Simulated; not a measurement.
# Charge state 0 of V_Al in Al2O3 (R-3c), part 2 of 2

One charge state (0) of a vacancy in Al2O3 (R-3c), run in a cell of 80 host atoms with 1 Al taken out.

Plane-wave PAW DFT, PBEsol; relaxation and single points of a defect supercell.

So far: Starting point; Relaxation, PBEsol.

## Step 2: Relaxation, PBEsol (continued)

Level of this step: plane-wave PAW DFT, PBEsol; relaxation of all atoms of a defect supercell.

Relaxation path:

```
step  energy less that of the first step (eV)  largest force component (eV/Å)
   1                                   0.0000                          2.3986
   2                                  -1.6990                          1.8817
   3                                  -2.7505                          0.2315
   4                                  -2.7457                          0.3863
   5                                  -2.7964                          0.0982
   6                                  -2.7768                          0.2082
   7                                  -2.7979                          0.0781
   8                                  -2.8002                          0.0388
   9                                  -2.8007                          0.0113
```

Relaxation steps 4, 6 were tried and not accepted.

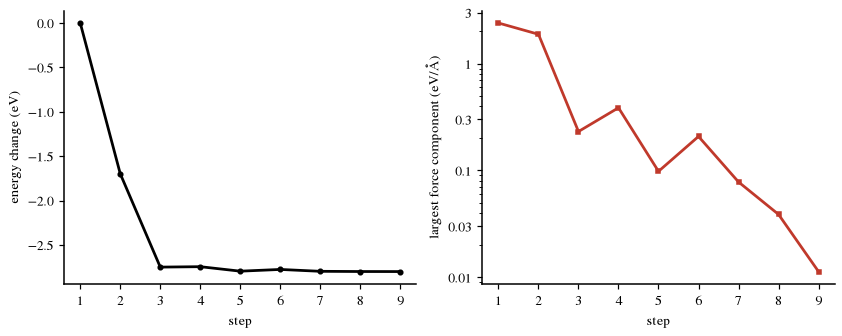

Energy and largest force along the relaxation.

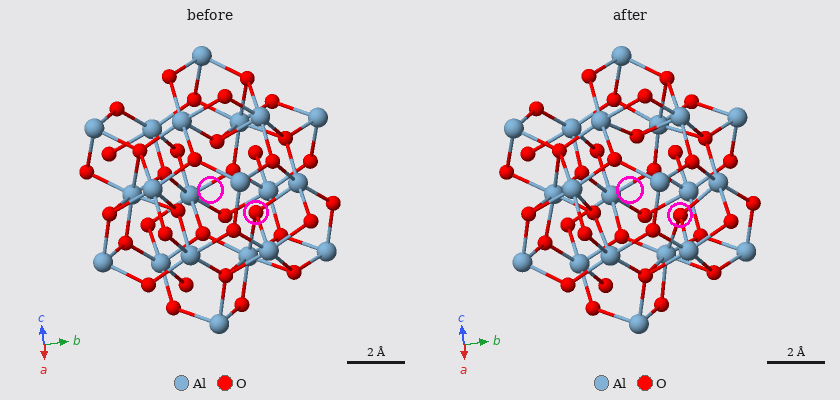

Before and after: the atoms that start within 5 Å of the centre. O25, which moves most, is ringed if it is among them. A ring with no atom in it marks the empty centre.

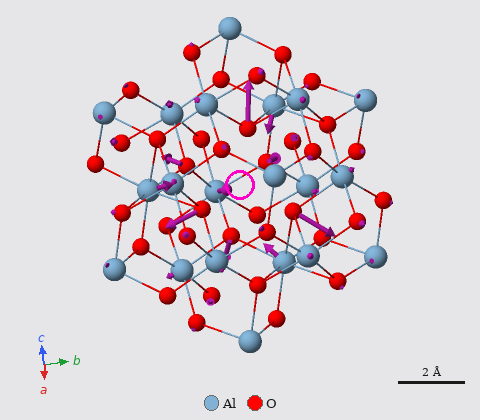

Displacements in the relaxation from the typed sites near the centre, exaggerated, the mean shift taken out; the longest in the cell stands for 0.20 Å. A ring marks the centre wherever it is empty.

The atoms that moved most (Å, from the sites as typed, ahead of the random displacement, the mean shift of all atoms taken out):

```csv
atom,dx,dy,dz,length
O25,-0.086,0.174,0.021,0.196
O19,-0.104,-0.159,0.024,0.192
O48,0.172,-0.022,0.020,0.175
Al1,-0.005,0.008,0.148,0.148
O46,0.051,0.079,-0.112,0.146
O17,0.034,-0.074,-0.100,0.129
O24,-0.079,0.017,-0.095,0.124
Al32,0.065,0.064,-0.009,0.092
```

The largest force component ends at 0.0113 eV/Å, within the tolerance of 0.02 eV/Å. The energy fell by 2.80 eV, counted from the randomly displaced start.

Neighbours of the ideal centre at the end:

| atom | distance (Å) |
| --- | --- |
| O48 | 2.030 |
| O19 | 2.032 |
| O25 | 2.046 |
| O24 | 2.094 |
| O17 | 2.102 |
| O46 | 2.129 |
| Al1 | 2.514 |
| Al32 | 2.706 |
| Al52 | 2.722 |
| Al62 | 2.726 |

## Step 3: Levels and charges at this geometry

The relaxed structure is kept and the sampling changed to a 2×2×2 shifted mesh. This run also reports how far each state near the gap is spread, and the spin density at the nuclei.

The sampling is now a 2×2×2 shifted mesh.

q0_M1.point/input.yaml reads:

```yaml
crystal:
  checkpoint: "../q0_M1.relax.run"
  host: checkpoint
basis:
  ecutwfc: 420
  xc_grid: 2
hamiltonian:
  xc: pbesol
kpoints:
  mp_grid: { grid: [2, 2, 2], shift: [0.5, 0.5, 0.5] }
magnetization:
  spin_polarized: true
  initial_magnetization: 1
  spin_locking: { lock_magnetization: hard }
scf:
  occupations: { method: fermi_dirac, width: 0.01 }
  max_iter: 60
output:
  forces: true
  eigenvalues: true
  charged_corrections:
    epsilon: [3.3, 3.3, 3.26]
    static_epsilon: [9.72, 9.72, 11.81]
    defect_position: [0.426048, 0.426048, 0.426048]
  eigenstates: { localisation: true }
  populations: true
  efg: {}
  band_densities: [{ bands: [v1, v1] }, { bands: [c1, c1] }]
  write_density: true
  write_potential: true
  volumetric_format: npy
  elf: true
checkpoint:
  read: "../q0_M1.relax.run"
  write: "../q0_M1.point.run"
  compress: false
  write_wavefunctions: false
  write_every: 100000
```

Launch:

```console
> dft run input.yaml --threads 8 --pin off --max-ram 22609MiB --backend cpu --events-out ev --progress --plain --runs-dir out
```

Numbers of over 12 decimals in the logs are rounded to 6 here.

The program printed:

```text
[...]
crystal.checkpoint: the structure is that of <dir>, a `relax` run, at its step 9: its result, under pbesol at a charge of 0 e; 79 atoms read, 0 with a starting moment; crystal.structure_sha256 for this input is
[...]
Crystal: 79 atoms, lattice volume = 684.980 Å³
Basis set: ecut = 420 eV, 13367 PW (Γ), exchange–correlation on 144×144×144 points (8 copies of the dense FFT grid, shifted against one another)
Bands: 270, of which v1, the nominal top of the filled ones, is band 191 counted from 1 (190 counted from 0)
Symmetry: 1 space group operations
[...]
k-points: 4 of 8 (time reversal used)
[...]
Stability of the state it starts from, as read at its close in the collinear treatment: not read negative (Ritz values of 1 − χ₀K, real part plus size of imaginary part, from 1.0 to 1.3, by its mixing steps under no symmetry); [...]
Starting moments: Σ|m| = 1 μB on 79 of 79 sites; this step starts from the density that it was given
[...]
iter 1 solved again at ethr=2.09e-5 eV; its pass at ethr=3.10e-3 eV (dr2=7.95e-2 eV) is discarded
[...]
SCF iter  15: F=-43293.795216 eV  HF=-43293.795216 eV  |F-HF|=5.34e-9  |Δ(HF+E_count)|=   3.51e-9  Δρ=7.73e-7 (↑7.73e-7 ↓7.12e-7)  dr2=9.24e-9  dr2_m=1.64e-9  M=1.000 μB ∫|m|=2.818 μB  ethr=2.62e-11  ⟨swp⟩=7.0  Hψ=9191  notcnv=0
SCF 1 converged in 15 iterations: F = -43293.795216 eV  dr2 = 9.24e-9
[...]
SCF converged after 15 iterations
[...]
Magnetization: 1.0000 μB (191.0000 up, 190.0000 down)
Absolute magnetization: 2.8253 μB (∫|ρ↑−ρ↓|, with the PAW one-centre terms)
[...]
Per-site moments (μB) at R_I (Å): [(-0.000653155, 0.775155), (-4.194090984837466e-5, 0.765380), (2.0068657595741242e-5, 0.765330), [... 76 left out ...]
Free energy (F): -43293.795216 eV
[...]
Internal energy: -43293.792514 eV  (E = F + TS)
E sigma→0 (E₀):  -43293.793865 eV
Entropy (-TS):   -0.002702 eV (-0.034 meV/atom)
Fermi energy:    7.489684 (↑ 7.475761, ↓ 7.489706) eV
[...]
--- Forces (eV/Å), atoms counted from 1 ---
  atom   1  Al     0.03672738     0.01003579    -0.03393666
  atom   2  Al    -0.01139064     0.00306192     0.03125078
  [... 14 atoms left out ...]
  atom  17  O      0.04169229    -0.01168212     0.00721941
  [... 1 atom left out ...]
  atom  19  O     -0.00734687     0.03115304    -0.01708018
  [... 4 atoms left out ...]
  atom  24  O     -0.01248418    -0.02313360     0.01927690
  atom  25  O      0.01606580     0.01249719    -0.01976871
  [... 6 atoms left out ...]
  atom  32  Al     0.02585183    -0.03721326     0.02760518
  [... 13 atoms left out ...]
  atom  46  O     -0.02187730    -0.03074543     0.04405504
  [... 1 atom left out ...]
  atom  48  O      0.02952786     0.01217264    -0.02224092
  [... 3 atoms left out ...]
  atom  52  Al     0.00632479     0.02146077     0.04267339
  [... 9 atoms left out ...]
  atom  62  Al     0.00718613     0.01346740     0.00734457
  [... 17 atoms left out ...]
  max |Σ_I F_I| component: 1.10e-5 eV/Å
--- PAW observables at the nuclei: V_zz in 10²¹ V/m², potentials from the cell's mean, atoms counted from 1 ---
  atom   1  Al V_zz =    +0.322579   η = 0.2538   by run symmetry: allowed
            electrostatic potential = -1231.472527 V   contact ρ = 10036.679481 e/Å³   contact ρ_s (e/Å³): all electrons -0.037104, valence -0.037587
  [... 30 lines on atoms farther from the defect left out ...]
  atom  17  O  V_zz =    -2.459686   η = 0.8219   by run symmetry: allowed
[...]
atom  19  O  V_zz =    +8.958199   η = 0.4521   by run symmetry: allowed
[...]
atom  24  O  V_zz =    -1.583416   η = 0.2994   by run symmetry: allowed
[...]
atom  25  O  V_zz =    +8.963758   η = 0.4716   by run symmetry: allowed
[...]
atom  32  Al V_zz =    +0.642307   η = 0.9441   by run symmetry: allowed
[...]
atom  46  O  V_zz =    -1.607099   η = 0.3496   by run symmetry: allowed
[...]
atom  48  O  V_zz =    +7.735682   η = 0.5285   by run symmetry: allowed
[...]
atom  52  Al V_zz =    +0.647018   η = 0.7105   by run symmetry: allowed
[...]
atom  62  Al V_zz =    -0.684439   η = 0.7957   by run symmetry: allowed
[...]
--- Band table (eV; the first three rows and the last of 8) ---
[...]
[... further k-points left out ...]
--- Löwdin populations: 79 sites ---
  site symbol       q [e]    m [muB]
     0     Al      1.7356    -0.0045
     1     Al      1.7354    -0.0004
  [... 14 atoms left out ...]
    16      O      6.6844     0.2709
  [... 1 atom left out ...]
    18      O      6.5981     0.4569
  [... 4 atoms left out ...]
    23      O      6.7103    -0.1790
    24      O      6.5988    -0.4426
  [... 6 atoms left out ...]
    31     Al      1.7219    -0.0049
  [... 13 atoms left out ...]
    45      O      6.7123     0.1970
  [... 1 atom left out ...]
    47      O      6.6188     0.4110
  [... 3 atoms left out ...]
    51     Al      1.7225    -0.0123
  [... 9 atoms left out ...]
    61     Al      1.7214     0.0036
  [... 17 atoms left out ...]
  spilling = 0.008019 (of n_electrons = 381.000000)
--- Band densities, each state counted as filled ---
  window                                       electrons  max residual (eV)  cut levels
  bands: [v1, v1]                    1.000000 + 1.000000             2.1e-5           0
  bands: [c1, c1]                    1.000000 + 1.000000             2.0e-4           0
```

Run time: 2.3 min. Hardware: 8 threads of Arm Neoverse V2, shared host; peak memory 6.4 GiB; 14 min of CPU time.

In the SCF lines HF is the Harris–Foulkes energy and dr2 the Hartree energy of the density residual, in eV; the loop may stop once dr2 is under the threshold and the program's other checks hold. Hψ counts applications of the Hamiltonian.

Under PBEsol at a 2×2×2 shifted mesh the largest force component on this structure is 0.08 eV/Å.

States next to the filling edge at the first k-point, on the run's own zero (eigenstates.tsv). The participation number counts the atoms that a state is spread over, of 79; bands count from 0.

```csv
spin,band,energy (eV),occupation,participation,largest share on,share
down,184,6.994,1.00,37.4,O48,0.06
down,185,7.050,1.00,31.7,O8,0.08
down,186,7.096,1.00,31.8,O5,0.08
down,187,7.205,1.00,19.2,O24,0.17
down,188,7.312,1.00,19.8,O19,0.11
down,189,7.473,0.84,6.5,O46,0.28
down,190,7.539,0.01,10.7,O17,0.18
down,191,7.712,0.00,5.9,O19,0.28
down,192,13.691,0.00,77.7,O67,0.02
down,193,15.160,0.00,77.4,O26,0.02
down,194,16.169,0.00,66.2,Al71,0.02
up,185,6.978,1.00,27.4,O5,0.13
up,186,7.041,1.00,30.7,O9,0.09
up,187,7.080,1.00,29.9,O17,0.10
up,188,7.155,1.00,39.7,O8,0.07
up,189,7.219,1.00,14.5,O46,0.22
up,190,7.387,1.00,6.4,O24,0.35
up,191,7.596,0.00,4.6,O25,0.42
up,192,13.680,0.00,77.8,O36,0.02
up,193,15.149,0.00,77.5,O47,0.02
up,194,16.162,0.00,66.3,Al71,0.02
up,195,16.375,0.00,57.8,O49,0.03
```

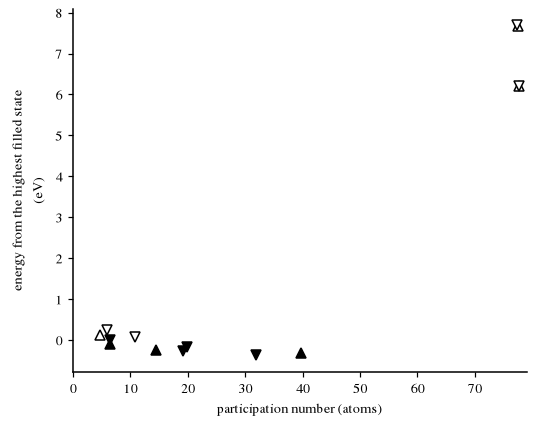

States next to the filling edge at the first k-point: energy against spread. Filled marks are occupied, open marks empty; triangles up and down are the spins.

Valence electrons by atom (Löwdin), nearest atoms first, with the excess over far atoms of the same element, which can also hold differences between inequivalent host sites (the log counts sites from 0):

```csv
atom,distance from the centre (Å),electrons,excess
O48,2.03,6.619,-0.155
O19,2.03,6.598,-0.175
O25,2.05,6.599,-0.175
O24,2.09,6.710,-0.063
O17,2.10,6.684,-0.089
O46,2.13,6.712,-0.061
Al1,2.51,1.736,0.001
Al32,2.71,1.722,-0.013
```

The largest moments in the atoms' spheres: O19 0.36, O25 -0.35, O48 0.33, O17 0.21, O46 0.15, O24 -0.14 μB.

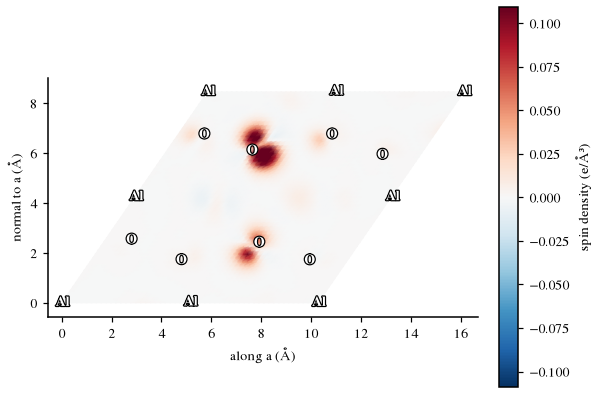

Spin density in the ac plane at fractional y = 0.426, through the centre, with atoms of O and Al within 0.45 Å of it.

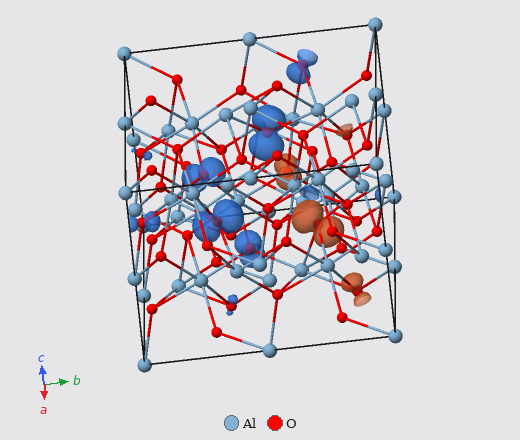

Surfaces of spin density = ±0.098 e/Å³, which hold about 50 % of the integral of its size. The two colours are the two signs. Bonds to atoms that aren't drawn are left out.

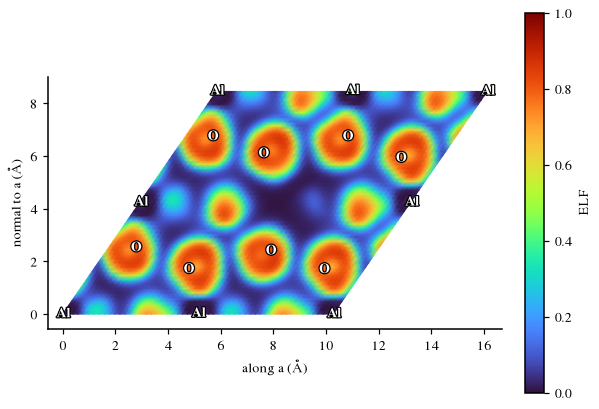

ELF in the ac plane at fractional y = 0.426, through the centre, with atoms of O and Al within 0.45 Å of it. It is the smooth field of the valence electrons, not physical close to the nuclei.

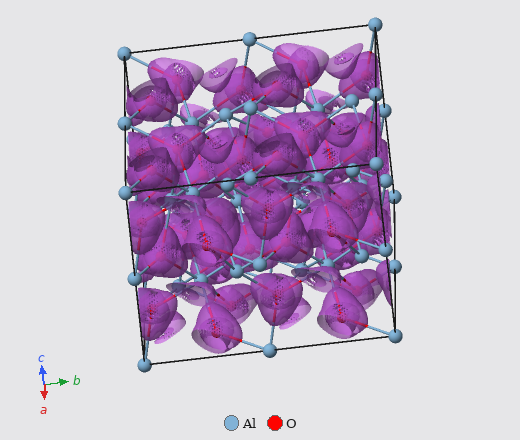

Surface of ELF = 0.8. Bonds to atoms that aren't drawn are left out.

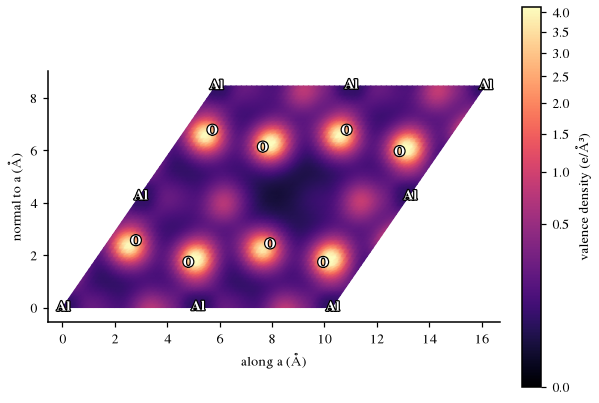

Valence density in the ac plane at fractional y = 0.426, through the centre, with atoms of O and Al within 0.45 Å of it. It is the smooth field of the valence electrons, not physical close to the nuclei. The colour scale is stretched toward low values.

## Step 4: Outcome

| Property | Result |
| --- | --- |
| charge | 0 |
| total moment | 1.00 μB, locked in the input |
| energy over the lowest state of this charge, uncorrected | 0.06 eV |
| energy gained in the first finished relaxation of this state as set up | 2.80 eV, from the randomly displaced start |
| largest displacement from the ideal sites | 0.20 Å |
| atoms nearest to the centre | O 2.03, O 2.03, O 2.05, O 2.09, O 2.10, O 2.13 Å |
| states at the filling edge | filled in part |
| largest moment in an atom's sphere | 0.36 μB on O19; 1 other comes within a tenth of that |

**Reading.** With three holes on this vacancy, spin 3/2 (3 μB) is the likely ground state, so this state at a lower moment may be an excited one. place-levels (PBEsol) holds charge 0 at 3 μB (lowest) and 1 μB (0.06 eV over the lowest), and puts (+1/0) at 0.00 eV (with band filling) and (0/−1) at 0.57 eV above the valence top, with a gap of 6.03 eV. At charge 0 the cell relaxes by 2.80 eV from its start (a figure that depends in part on that start) in its first finished relaxation; after the last one (PBEsol) atoms stand up to 0.20 Å from the ideal sites. Another run of this charge, with another spin or start, lies 0.06 eV lower under PBEsol at a 2×2×2 shifted mesh, a margin that sampling or further relaxation can turn. The energy fell by 2.801 eV from the randomly displaced start; against the sites as typed, O25 ends farthest off, by 0.20 Å, once the mean shift is taken out. Under PBEsol at a 2×2×2 shifted mesh, some levels at the filling edge are filled in part, under a smearing of 0.01 eV. Keep in mind: PBEsol makes the gap too small and tends to spread out bound carriers.

[Logs are printed without paths, hosts, clocks, repeated set-up lines and the standing remarks that a program may print on its own settings, such as how far it seeks lower states.]

[Hosts, paths, dates, database ids (printed as entryN), source tags and the programs' standing remarks are cut or masked in the printed files.]

[A defect's name tells the site on which it was built; relaxed atoms can leave that site.]

[For some hosts the program warned that the k-mesh of the response run may be too coarse for force constants and the static dielectric constant; such warnings are not shown here.]
